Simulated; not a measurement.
# Atoms in RbTiCl₃

RbTiCl₃, hexagonal, space group P6₃/mmc (No. 194), a = 6.981 Å and c = 5.380 Å. The picture shows the structure after relaxing cell and atoms with LDA.

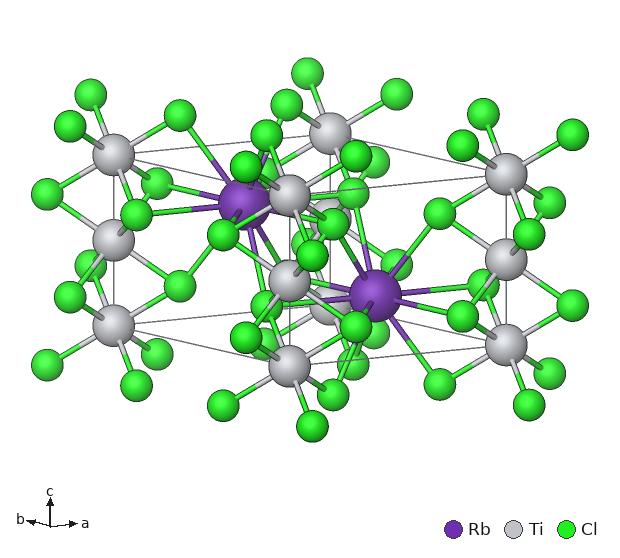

The frame is the conventional cell. Atoms beyond the cell are drawn where they complete the neighbours of those inside.

## Exercises

1. How many Cl atoms surround each Rb, and how are they arranged?
2. By how many Cl atoms is Ti surrounded, and in which shape?

## Answers

1. Twelve Cl, at the corners of an anticuboctahedron, six at 3.34 Å and six at 3.49 Å.
2. Six Cl, at the corners of an octahedron, 2.45 Å away.

The run says nothing on whether this crystal structure is the stable one.

Run time: 3 min on 4 threads of Arm Neoverse V2, shared host (cell relaxation, LDA, spin-polarised, RbTiCl3, 10 atoms, k-mesh 6×6×7, cutoff 420 eV).
